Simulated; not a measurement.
# Charge state 0 of V_O (site 1) in LiMgVO4 (Cmcm)

Aim: the structure, spin and electronic states of V_O (site 1) in LiMgVO4 (Cmcm) with charge 0. The model is a cell of 56 host atoms with 1 O taken out.

Calculated with an electronic-structure code; plane-wave PAW DFT, PBEsol; relaxation and single points of a defect supercell.

## 1. The starting structure

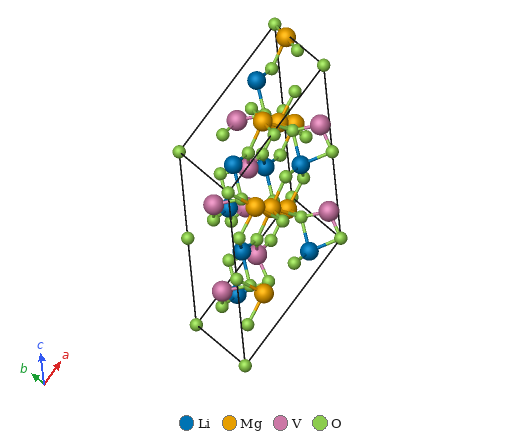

Start, viewed slightly off an axis; lithium blue, magnesium orange, vanadium pink, oxygen green. Bonds to atoms that aren't drawn are left out. Some periodic images of atoms are drawn too.

The cell holds 55 atoms: 8 Li, 8 Mg, 8 V and 31 O. Its edges and angles: a = 10.594 Å, b = 8.385 Å, c = 10.248 Å, α = 68.5°, β = 47.4°, γ = 64.1°. It derives from LiMgVO4 (space group Cmcm). Nearest the centre at fractional (0.758, 0.492, 0.262): V23 at 1.75 Å, Li7 at 2.08 Å, Mg15 at 2.12 Å, Mg9 at 2.12 Å, O51 at 2.75 Å, O38 at 2.82 Å, O43 at 2.82 Å, O48 at 2.86 Å.

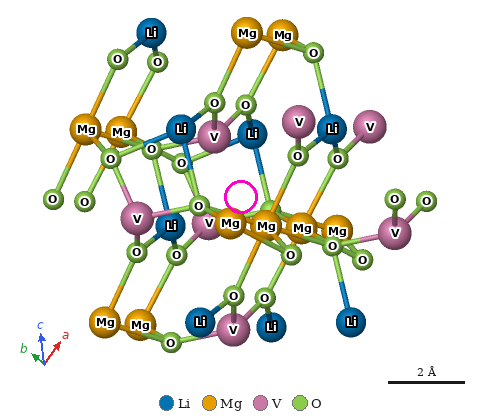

The atoms within 5 Å of the centre. A ring marks the centre wherever it is empty.

Known beforehand: the electronic dielectric constant, (3.63, 3.69, 3.60), and the static one, (12.15, 8.58, 7.38), from a response run on this crystal (DFPT, PBEsol) at that run's own cell.

The cell's shortest repeat is 8.4 Å.

## 2. Relaxation, PBEsol

Random displacements of about 0.05 Å break the site symmetry at the start, so that the relaxation can reach a distorted minimum if there is one. Forces are taken at one point at (¼, ¼, ¼).

File q0.relax/input.yaml:

```yaml
crystal:
  lattice:
    - [0.0, 8.5717248, 6.22503206]
    - [5.61714234, 0.0, 6.22503206]
    - [5.61714234, 8.5717248, 0.0]
  atoms:
    - { symbol: Li, position: [0.4561773, 0.2938227, 0.2061773] }
    - { symbol: Li, position: [0.4561773, 0.2938227, 0.7061773] }
    - { symbol: Li, position: [0.9561773, 0.7938227, 0.2061773] }
    - { symbol: Li, position: [0.9561773, 0.7938227, 0.7061773] }
    - { symbol: Li, position: [0.0438227, 0.2061773, 0.2938227] }
    - { symbol: Li, position: [0.0438227, 0.2061773, 0.7938227] }
    - { symbol: Li, position: [0.5438227, 0.7061773, 0.2938227] }
    - { symbol: Li, position: [0.5438227, 0.7061773, 0.7938227] }
    - { symbol: Mg, position: [0.0, 0.5, 0.0] }
    - { symbol: Mg, position: [0.0, 0.5, 0.5] }
    - { symbol: Mg, position: [0.5, 0.0, 0.0] }
    - { symbol: Mg, position: [0.5, 0.0, 0.5] }
    - { symbol: Mg, position: [0.25, 0.75, 0.25] }
    - { symbol: Mg, position: [0.25, 0.75, 0.75] }
    - { symbol: Mg, position: [0.75, 0.25, 0.25] }
    - { symbol: Mg, position: [0.75, 0.25, 0.75] }
    - { symbol: V, position: [0.30234376, 0.44765624, 0.05234376] }
    - { symbol: V, position: [0.30234376, 0.44765624, 0.55234376] }
    - { symbol: V, position: [0.80234376, 0.94765624, 0.05234376] }
    - { symbol: V, position: [0.80234376, 0.94765624, 0.55234376] }
    - { symbol: V, position: [0.19765624, 0.05234376, 0.44765624] }
    - { symbol: V, position: [0.19765624, 0.05234376, 0.94765624] }
    - { symbol: V, position: [0.69765624, 0.55234376, 0.44765624] }
    - { symbol: V, position: [0.69765624, 0.55234376, 0.94765624] }
    - { symbol: O, position: [0.35567399, 0.61446977, 0.38553023] }
    - { symbol: O, position: [0.35567399, 0.61446977, 0.88553023] }
    - { symbol: O, position: [0.85567399, 0.11446977, 0.38553023] }
    - { symbol: O, position: [0.85567399, 0.11446977, 0.88553023] }
    - { symbol: O, position: [0.25754378, 0.99245622, 0.26235582] }
    - { symbol: O, position: [0.25754378, 0.99245622, 0.76235582] }
    - { symbol: O, position: [0.75754378, 0.49245622, 0.76235582] }
    - { symbol: O, position: [0.24245622, 0.50754378, 0.23764418] }
    - { symbol: O, position: [0.24245622, 0.50754378, 0.73764418] }
    - { symbol: O, position: [0.74245622, 0.00754378, 0.23764418] }
    - { symbol: O, position: [0.74245622, 0.00754378, 0.73764418] }
    - { symbol: O, position: [0.36446977, 0.10567399, 0.39432601] }
    - { symbol: O, position: [0.36446977, 0.10567399, 0.89432601] }
    - { symbol: O, position: [0.86446977, 0.60567399, 0.39432601] }
    - { symbol: O, position: [0.86446977, 0.60567399, 0.89432601] }
    - { symbol: O, position: [0.14432601, 0.88553023, 0.11446977] }
    - { symbol: O, position: [0.14432601, 0.88553023, 0.61446977] }
    - { symbol: O, position: [0.64432601, 0.38553023, 0.11446977] }
    - { symbol: O, position: [0.64432601, 0.38553023, 0.61446977] }
    - { symbol: O, position: [0.48764418, 0.26235582, 0.49245622] }
    - { symbol: O, position: [0.48764418, 0.26235582, 0.99245622] }
    - { symbol: O, position: [0.98764418, 0.76235582, 0.49245622] }
    - { symbol: O, position: [0.98764418, 0.76235582, 0.99245622] }
    - { symbol: O, position: [0.01235582, 0.23764418, 0.00754378] }
    - { symbol: O, position: [0.01235582, 0.23764418, 0.50754378] }
    - { symbol: O, position: [0.51235582, 0.73764418, 0.00754378] }
    - { symbol: O, position: [0.51235582, 0.73764418, 0.50754378] }
    - { symbol: O, position: [0.13553023, 0.39432601, 0.10567399] }
    - { symbol: O, position: [0.13553023, 0.39432601, 0.60567399] }
    - { symbol: O, position: [0.63553023, 0.89432601, 0.10567399] }
    - { symbol: O, position: [0.63553023, 0.89432601, 0.60567399] }
  host:
    repeats: [1, 1, 1]
    atoms:
      - { symbol: Li, position: [0.4561773, 0.2938227, 0.2061773] }
      - { symbol: Li, position: [0.4561773, 0.2938227, 0.7061773] }
      # ... 54 more atoms of the perfect host
basis:
  ecutwfc: 420
  xc_grid: 2
hamiltonian:
  xc: pbesol
kpoints:
  mp_grid: { grid: [1, 1, 1], shift: [0.25, 0.25, 0.25] }
scf:
  occupations: { method: fixed }
  max_iter: 100
output:
  forces: true
  charged_corrections:
    epsilon: [3.63, 3.69, 3.6]
    static_epsilon: [12.15, 8.58, 7.38]
    defect_position: [0.757544, 0.492456, 0.262356]
relax:
  f_tol: 0.02
  max_steps: 80
  random_displacement: { amplitude: 0.05, seed: 4610 }
checkpoint:
  write: "../q0.relax.run"
  compress: false
  write_wavefunctions: true
  write_every: 100000
```

Started as:

```console
> dft run input.yaml --threads 4 --pin off --max-ram 7536MiB --backend cpu --events-out ev --progress --plain --runs-dir out
```

Numbers of over 12 decimals in the logs are rounded to 6 here.

The program printed:

```text
[... repeated set-up lines and file paths are left out, and long positions are rounded to six places ...]
Engine: dft, aarch64-unknown-linux-gnu
Pseudopotentials: kind: paw
Pseudopotential: Li, paw, valence charge 3, recommended cutoff 420 eV (normal), Li.paw
Pseudopotential: Mg, paw, valence charge 10, recommended cutoff 420 eV (normal), Mg.paw
Pseudopotential: V, paw, valence charge 13, recommended cutoff 420 eV (normal), V.paw
Pseudopotential: O, paw, valence charge 6, recommended cutoff 420 eV (normal), O.paw
Functional definition: PBEsol
  exchange = pbesol_x
  correlation = pbesol_c
Crystal: 55 atoms, lattice volume = 599.453 Å³
Basis set: ecut = 420 eV, 11639 PW (Γ), exchange–correlation on 144×120×144 points (8 copies of the dense FFT grid, shifted against one another)
Bands: 252, of which v1, the nominal top of the filled ones, is band 197 counted from 1 (196 counted from 0)
Symmetry: 1 space group operations
k-points: 1
Non-local potential: Li, projectors of the file, l = 0: 3, l = 1: 2, l = 2: 1
Non-local potential: Mg, projectors of the file, l = 0: 3, l = 1: 2, l = 2: 1
Non-local potential: V, projectors of the file, l = 0: 3, l = 1: 2, l = 2: 3, l = 3: 1
Non-local potential: O, projectors of the file, l = 0: 2, l = 1: 2, l = 2: 1
PAW form: soft (Blöchl's): semilocal exchange-correlation on the pseudo side does not see the compensation charge
PAW frozen core: Mg, regenerated for the run's functional, and the local potential with it (the file was generated under x = pbe(κ = 0.804, μ = 0.219515), c = pbe(β = 0.066725))
PAW frozen core: V, regenerated for the run's functional, and the local potential with it (the file was generated under x = pbe(κ = 0.804, μ = 0.219515), c = pbe(β = 0.066725))
PAW frozen core: O, regenerated for the run's functional, and the local potential with it (the file was generated under x = pbe(κ = 0.804, μ = 0.219515), c = pbe(β = 0.066725))
PAW one-centre angular grid: Li, 110 points (default); XC on 64 Gauss nodes
PAW one-centre angular grid: Mg, 110 points (default); XC on 64 Gauss nodes
PAW one-centre angular grid: V, 590 points (default); XC on 64 Gauss nodes
PAW one-centre angular grid: O, 110 points (default); XC on 64 Gauss nodes
Initial density: superposition of atomic densities (neutral atoms: chi_scale 0, normalization atom), corrected by the library's trained network
Initial wavefunctions: pseudopotential atomic-orbital guess
Functional: x = pbesol(κ = 0.804, μ = 0.123457), c = pbesol(β = 0.046)
SCF iter   1: F=—  HF=-57445.866762 eV  |F-HF|=—  |Δ(HF+E_count)|=         —  Δρ=1.56e-2  dr2=1.62e0  ethr=1.77e-3  ⟨swp⟩=5.0  Hψ=783  notcnv=0  defer=49
preconditioner: auto → Resta (q_TF=auto, 2.544 Å⁻¹)  ε∞=5.4  [insulator: Δε(μ)=1.424 eV  Ē_g=11.396 eV  n_scr=174 (ndim 8)  ℏωp=24.0 eV  f_vac=0.014  ε∞_Penn≈5.4]
SCF iter   2: F=—  HF=-57445.618505 eV  |F-HF|=—  |Δ(HF+E_count)|=   2.48e-1  Δρ=1.18e-2  dr2=9.64e-1  ethr=4.11e-4  ⟨swp⟩=2.0  Hψ=399  notcnv=0  defer=50
SCF iter   3: F=—  HF=-57445.513128 eV  |F-HF|=—  |Δ(HF+E_count)|=   1.05e-1  Δρ=4.46e-3  dr2=2.28e-1  ethr=2.45e-4  ⟨swp⟩=4.0  Hψ=404  notcnv=0  defer=52
SCF iter   4: F=—  HF=-57445.483183 eV  |F-HF|=—  |Δ(HF+E_count)|=   2.99e-2  Δρ=2.14e-3  dr2=5.13e-2  ethr=5.78e-5  ⟨swp⟩=2.0  Hψ=277  notcnv=0  defer=47
SCF iter   5: F=—  HF=-57445.475256 eV  |F-HF|=—  |Δ(HF+E_count)|=   7.93e-3  Δρ=1.79e-3  dr2=3.24e-2  ethr=1.30e-5  ⟨swp⟩=2.0  Hψ=342  notcnv=0  defer=52
SCF iter   6: F=—  HF=-57445.469893 eV  |F-HF|=—  |Δ(HF+E_count)|=   5.36e-3  Δρ=4.14e-4  dr2=1.47e-3  ethr=8.23e-6  ⟨swp⟩=2.0  Hψ=305  notcnv=0  defer=53
SCF iter   7: F=—  HF=-57445.470512 eV  |F-HF|=—  |Δ(HF+E_count)|=   6.20e-4  Δρ=3.05e-4  dr2=6.33e-4  ethr=3.74e-7  ⟨swp⟩=3.0  Hψ=446  notcnv=0  defer=53
SCF iter   8: F=—  HF=-57445.470473 eV  |F-HF|=—  |Δ(HF+E_count)|=   3.90e-5  Δρ=1.75e-4  dr2=2.08e-4  ethr=1.61e-7  ⟨swp⟩=2.0  Hψ=358  notcnv=0  defer=52
SCF iter   9: F=—  HF=-57445.470457 eV  |F-HF|=—  |Δ(HF+E_count)|=   1.65e-5  Δρ=5.56e-5  dr2=2.15e-5  ethr=5.29e-8  ⟨swp⟩=2.0  Hψ=304  notcnv=0  defer=52
SCF iter  10: F=—  HF=-57445.470459 eV  |F-HF|=—  |Δ(HF+E_count)|=   2.53e-6  Δρ=4.57e-5  dr2=1.52e-5  ethr=2.54e-9  ⟨swp⟩=3.0  Hψ=650  notcnv=0
SCF iter  11: F=-57445.470453 eV  HF=-57445.470459 eV  |F-HF|=6.44e-6  |Δ(HF+E_count)|=   9.90e-8  Δρ=3.42e-5  dr2=8.06e-6  ethr=2.54e-9  ⟨swp⟩=2.0  Hψ=675  notcnv=0
SCF 1 converged in 11 iterations: F = -57445.470453 eV  dr2 = 8.06e-6
  greatest PAW one-centre occupation: 1.000 electrons in one spin orbital (limit 2), on the Mg atom at site 12 (counted from 0), in its partial waves of l = 0
relax step   1: F+E_penalty+E_count = -57445.47045290 eV  Δ(F+E_penalty+E_count) = +0.000e0 eV  max|allowed force component| = 4.280e0 eV/Å  Δτ_max = 0.0000 Å  (11 SCF iters, dr2 threshold 1.00e-5 eV, accepted)
[... the SCF cycles and remarks between the steps are left out from here to the last step ...]
relax step   2: F+E_penalty+E_count = -57446.77793751 eV  Δ(F+E_penalty+E_count) = -1.307e0 eV  max|allowed force component| = 2.109e0 eV/Å  Δτ_max = 0.0881 Å  (8 SCF iters, dr2 threshold 1.00e-4 eV, accepted)
relax step   3: F+E_penalty+E_count = -57447.28154659 eV  Δ(F+E_penalty+E_count) = -5.036e-1 eV  max|allowed force component| = 1.971e-1 eV/Å  Δτ_max = 0.1570 Å  (8 SCF iters, dr2 threshold 1.00e-4 eV, accepted)
relax step   4: F+E_penalty+E_count = -57447.31017100 eV  Δ(F+E_penalty+E_count) = -2.862e-2 eV  max|allowed force component| = 1.904e-1 eV/Å  Δτ_max = 0.1351 Å  (10 SCF iters, dr2 threshold 2.43e-6 eV, accepted)
relax step   5: F+E_penalty+E_count = -57447.31956826 eV  Δ(F+E_penalty+E_count) = -9.397e-3 eV  max|allowed force component| = 7.571e-2 eV/Å  Δτ_max = 0.0532 Å  (9 SCF iters, dr2 threshold 2.27e-6 eV, accepted)
relax step   6: F+E_penalty+E_count = -57447.32255423 eV  Δ(F+E_penalty+E_count) = -2.986e-3 eV  max|allowed force component| = 4.457e-2 eV/Å  Δτ_max = 0.0215 Å  (7 SCF iters, dr2 threshold 9.06e-7 eV, accepted)
relax step   7: F+E_penalty+E_count = -57447.32376082 eV  Δ(F+E_penalty+E_count) = -1.207e-3 eV  max|allowed force component| = 2.055e-2 eV/Å  Δτ_max = 0.0277 Å  (10 SCF iters, accepted)
relax step   8: F+E_penalty+E_count = -57447.32435494 eV  Δ(F+E_penalty+E_count) = -5.941e-4 eV  max|allowed force component| = 1.286e-2 eV/Å  Δτ_max = 0.0324 Å  (9 SCF iters, accepted)
SCF iter   1: F=—  HF=-57447.323950 eV  |F-HF|=—  |Δ(HF+E_count)|=         —  Δρ=5.65e-4  dr2=1.72e-3  ethr=4.12e-6  ⟨swp⟩=4.0  Hψ=502  notcnv=0  defer=53
SCF iter   2: F=—  HF=-57447.323914 eV  |F-HF|=—  |Δ(HF+E_count)|=   3.60e-5  Δρ=3.69e-4  dr2=7.50e-4  ethr=4.37e-7  ⟨swp⟩=2.0  Hψ=264  notcnv=0  defer=44
SCF iter   3: F=—  HF=-57447.323915 eV  |F-HF|=—  |Δ(HF+E_count)|=   1.04e-6  Δρ=3.53e-4  dr2=9.80e-4  ethr=1.90e-7  ⟨swp⟩=2.0  Hψ=393  notcnv=0  defer=48
SCF iter   4: F=—  HF=-57447.323818 eV  |F-HF|=—  |Δ(HF+E_count)|=   9.75e-5  Δρ=1.03e-4  dr2=8.91e-5  ethr=1.90e-7  ⟨swp⟩=2.0  Hψ=337  notcnv=0  defer=43
SCF iter   5: F=—  HF=-57447.324582 eV  |F-HF|=—  |Δ(HF+E_count)|=   7.64e-4  Δρ=4.45e-5  dr2=1.17e-5  ethr=2.26e-8  ⟨swp⟩=2.0  Hψ=386  notcnv=0  defer=43
SCF iter   6: F=—  HF=-57447.324583 eV  |F-HF|=—  |Δ(HF+E_count)|=   1.02e-6  Δρ=3.37e-5  dr2=6.28e-6  ethr=2.96e-9  ⟨swp⟩=2.0  Hψ=386  notcnv=0  defer=43
SCF iter   7: F=—  HF=-57447.324584 eV  |F-HF|=—  |Δ(HF+E_count)|=   1.04e-6  Δρ=8.78e-6  dr2=3.91e-7  ethr=1.59e-9  ⟨swp⟩=2.0  Hψ=386  notcnv=0  defer=43
SCF iter   8: F=—  HF=-57447.324585 eV  |F-HF|=—  |Δ(HF+E_count)|=   2.85e-7  Δρ=5.05e-6  dr2=1.52e-7  ethr=2.54e-11  ⟨swp⟩=4.0  Hψ=801  notcnv=0
SCF iter   9: F=-57447.324585 eV  HF=-57447.324585 eV  |F-HF|=5.26e-8  |Δ(HF+E_count)|=   5.06e-8  Δρ=3.50e-6  dr2=8.04e-8  ethr=2.54e-11  ⟨swp⟩=3.0  Hψ=630  notcnv=0
SCF 9 converged in 9 iterations: F = -57447.324585 eV  dr2 = 8.04e-8
relax step   9: F+E_penalty+E_count = -57447.32458469 eV  Δ(F+E_penalty+E_count) = -2.297e-4 eV  max|allowed force component| = 1.104e-2 eV/Å  Δτ_max = 0.0263 Å  (9 SCF iters, accepted)
NSCF: frozen V_eff on 1 k-points
the band table was solved once a step of the walk had ended and its energy, with any forces and stress, was formed, with the checks that follow a solve (1014 applications of the Hamiltonian). They found nothing against the state; [...]
SCF converged after 9 iterations
Free energy (F): -57447.324585 eV
Harris-Foulkes:  -57447.324585 eV  (|F-HF|=5.26e-8)
Internal energy: -57447.324585 eV  (E = F + TS)
E sigma→0 (E₀):  -57447.324585 eV
Fermi energy:    7.674312 eV
--- Per-component energies (eV) ---
  E_band       = -5861.012767
  E_kinetic    = 8916.837630
  E_local      = -36401.026310  (includes V_loc(G=0)·N_el)
  E_nonlocal   = 1608.154839
  E_hartree    = 13804.676665
  E_xc         = -3617.260725
  E_vxc        = -4635.630892  (∫ρ·V_xc dr)
  E_paw        = -15799.860596  (= ΣΔE_a)
  E_vpaw       = -2958.784149  (= ΣTr[D̂ρ^β])
  E_aug_tail   = 0.078738  (compensation charges beyond the density's cutoff)
  E_ewald      = -25961.687081
  E_core_change = 2.762256  (= ΣΔE_core)
  E_smearing   = -0.000000  (= −TS)
  E_closure    = -0.000000  (closes the sum)
  Σ components = -57447.324585   (vs F -57447.324585, Δ=0.00e0)
--- Forces (eV/Å), atoms counted from 1 ---
  atom   1  Li     0.00004820    -0.00111266    -0.00266430
  atom   2  Li     0.00137240     0.00088249     0.00868625
  [... 4 atoms left out ...]
  atom   7  Li     0.00344432     0.00032305    -0.00938348
  [... 1 atom left out ...]
  atom   9  Mg     0.00712963     0.00137385     0.00105427
  [... 5 atoms left out ...]
  atom  15  Mg     0.00558570    -0.00254861    -0.00027128
  [... 7 atoms left out ...]
  atom  23  V     -0.00334503    -0.00535340    -0.00047963
  [... 3 atoms left out ...]
  atom  27  O     -0.00167421     0.00095689     0.00017664
  [... 10 atoms left out ...]
  atom  38  O     -0.00200054     0.00072214    -0.00200886
  [... 4 atoms left out ...]
  atom  43  O     -0.00278676     0.00069866     0.00247276
  [... 4 atoms left out ...]
  atom  48  O     -0.00692364    -0.00006215    -0.00161980
  [... 2 atoms left out ...]
  atom  51  O     -0.00431965    -0.00434344    -0.00046093
  atom  52  O     -0.00186199    -0.00084193    -0.00401094
  [... 3 atoms left out ...]
  max |Σ_I F_I| component: 3.35e-5 eV/Å
--- Band table (eV) ---
  k-point 0: bands = ["-67.0324", "-67.0313", "-66.8354", "-66.8310", [... 244 left out ...] "14.8914", "14.9983", "15.1448", "15.3282"]
--- Relaxed structure (9 steps of the walk, 9 accepted, 0 SCFs on fresh bases) ---
  F+E_penalty+E_count = -57447.32458469 eV   max|allowed force component| = 1.104e-2 eV/Å
  atoms:
    - { symbol: Li, position: [0.459296, 0.292445, 0.203746] }
    - { symbol: Li, position: [0.462424, 0.289168, 0.700280] }
    [... 4 atoms left out ...]
    - { symbol: Li, position: [0.509489, 0.740191, 0.312776] }
    [... 1 atom left out ...]
    - { symbol: Mg, position: [0.014573, 0.497412, -0.011759] }
    [... 5 atoms left out ...]
    - { symbol: Mg, position: [0.752153, 0.235567, 0.250879] }
    [... 7 atoms left out ...]
    - { symbol: V, position: [0.687416, 0.561686, 0.469416] }
    [... 3 atoms left out ...]
    - { symbol: O, position: [0.857040, 0.110494, 0.384619] }
    [... 10 atoms left out ...]
    - { symbol: O, position: [0.874116, 0.600126, 0.387293] }
    [... 4 atoms left out ...]
    - { symbol: O, position: [0.649078, 0.375012, 0.612472] }
    [... 4 atoms left out ...]
    - { symbol: O, position: [0.008824, 0.241169, 0.013799] }
    [... 2 atoms left out ...]
    - { symbol: O, position: [0.505960, 0.743875, 0.505613] }
    - { symbol: O, position: [0.139945, 0.391789, 0.101578] }
    [... 3 atoms left out ...]
```

Elapsed: 81 s, on 4 threads of Arm Neoverse V1, shared host; peak memory 1.2 GiB.

Step by step:

```
step  energy less that of the first step (eV)  largest force component (eV/Å)
   1                                   0.0000                          4.2800
   2                                  -1.3075                          2.1087
   3                                  -1.8111                          0.1971
   4                                  -1.8397                          0.1904
   5                                  -1.8491                          0.0757
   6                                  -1.8521                          0.0446
   7                                  -1.8533                          0.0206
   8                                  -1.8539                          0.0129
   9                                  -1.8541                          0.0110
```

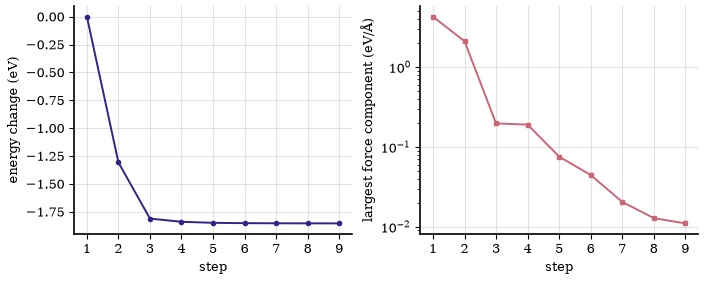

Energy and largest force along the relaxation.

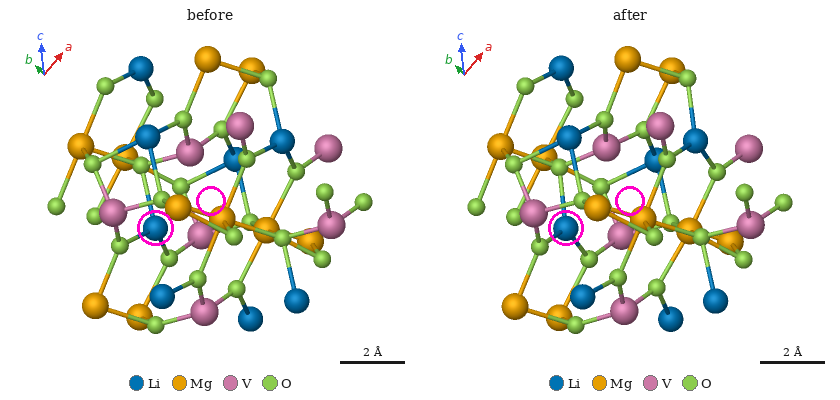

Before and after: the atoms that start within 5 Å of the centre. Li7, which moves most, is ringed if it is among them. A ring with no atom in it marks the empty centre.

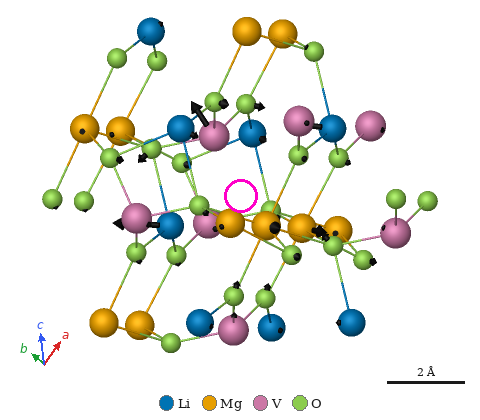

Displacements in the relaxation from the typed sites near the centre, exaggerated, the mean shift taken out; the longest in the cell stands for 0.33 Å. A ring marks the centre wherever it is empty.

The atoms that moved most (Å, from the sites as typed, ahead of the random displacement, the mean shift of all atoms taken out):

```
atom      dx      dy      dz  length
 Li7   0.299  -0.135   0.000   0.329
 Li5   0.221  -0.079   0.000   0.234
 V23   0.177   0.095  -0.004   0.201
 Mg9  -0.079   0.021   0.077   0.112
Mg15  -0.074   0.023  -0.075   0.108
 O51   0.026  -0.075   0.001   0.079
 O43  -0.068   0.020  -0.034   0.079
 O38  -0.069   0.019   0.027   0.076
```

The largest force component ends at 0.0110 eV/Å, within the tolerance of 0.02 eV/Å. The energy fell by 1.85 eV, counted from the randomly displaced start.

The atoms nearest to the centre after the run:

| atom | distance (Å) |
| --- | --- |
| V23 | 1.946 |
| Mg15 | 2.227 |
| Mg9 | 2.229 |
| Li7 | 2.382 |
| O51 | 2.780 |
| O48 | 2.808 |
| O38 | 2.818 |
| O43 | 2.824 |

[end of part 1 of 2]

[Logs are printed without paths, hosts, clocks, repeated set-up lines and the standing remarks that a program may print on its own settings, such as how far it seeks lower states.]

[Hosts, paths, dates, database ids (printed as entryN), source tags and the programs' standing remarks are cut or masked in the printed files.]

[A defect's name tells the site on which it was built; relaxed atoms can leave that site.]

[For some hosts the program warned that the k-mesh of the response run may be too coarse for force constants and the static dielectric constant; such warnings are not shown here.]
